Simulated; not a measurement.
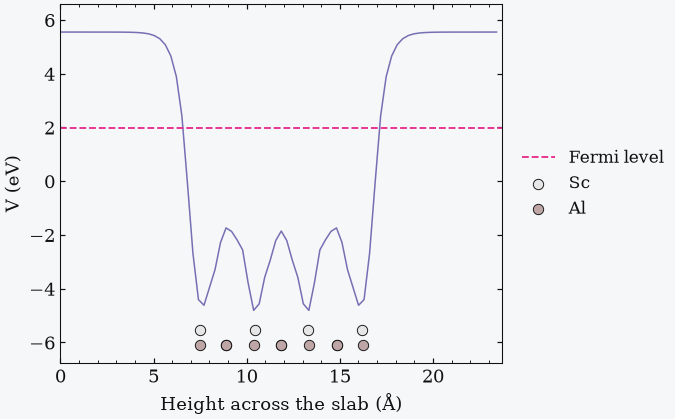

Plane-averaged electrostatic potential energy of an electron across the slab; circles at the bottom mark the heights of the atoms (positions after relaxation).

Input of the run:

```
crystal:
  lattice:
    - [4.1053305968, 0.0, 0.0]
    - [0.0, 5.805814208, 0.0]
    - [0.0, 0.0, 23.7087213121]
  atoms:
    - { symbol: Sc, position: [0.0, 0.5, 0.3163392872] }
    - { symbol: Al, position: [0.0, 0.0, 0.3163392872] }
    - { symbol: Al, position: [0.5, 0.25, 0.3775595248] }
    - { symbol: Al, position: [0.5, 0.75, 0.3775595248] }
    - { symbol: Sc, position: [0.0, 0.0, 0.4387797624] }
    - { symbol: Al, position: [0.0, 0.5, 0.4387797624] }
    - { symbol: Al, position: [0.5, 0.75, 0.5] }
    - { symbol: Al, position: [0.5, 0.25, 0.5] }
    - { symbol: Sc, position: [0.0, 0.5, 0.5612202376] }
    - { symbol: Al, position: [0.0, 0.0, 0.5612202376] }
    - { symbol: Al, position: [0.5, 0.25, 0.6224404752] }
    - { symbol: Al, position: [0.5, 0.75, 0.6224404752] }
    - { symbol: Sc, position: [0.0, 0.0, 0.6836607128] }
    - { symbol: Al, position: [0.0, 0.5, 0.6836607128] }
basis:
  ecutwfc: 420
kpoints:
  mp_grid: { grid: [9, 6, 1] }
hamiltonian:
  xc: pbe
scf:
  occupations: { method: gaussian, width: 0.1 }
output:
  forces: true
  eigenvalues: true
relax:
  adjacent_minimum: "off"
  f_tol: 0.02
  max_steps: 60
efield:
  axis: 3
  dipole_correction: true
  ramp_width: 0.04
```

Launched with:
```bash
dft run input.yaml --threads 1 --pin off --max-ram 2560MiB --backend cpu --events-out ev --progress --plain --runs-dir out
```

Read off the work function of each face.

Answer. The work function is 3.58 eV, the same on both faces. The two vacuum levels agree, so the slab has no net dipole along its normal.

How thick are slab and vacuum?

Answer. The outermost atoms are 8.8 Å apart, which leaves 14.9 Å of vacuum in a cell 23.7 Å high.

Run time: the PBE relaxation behind this (14 atoms in its input) took 4 min on one thread of Arm Neoverse V2, with a peak memory of 0.82 GiB. The host was shared, and the program was a development build.
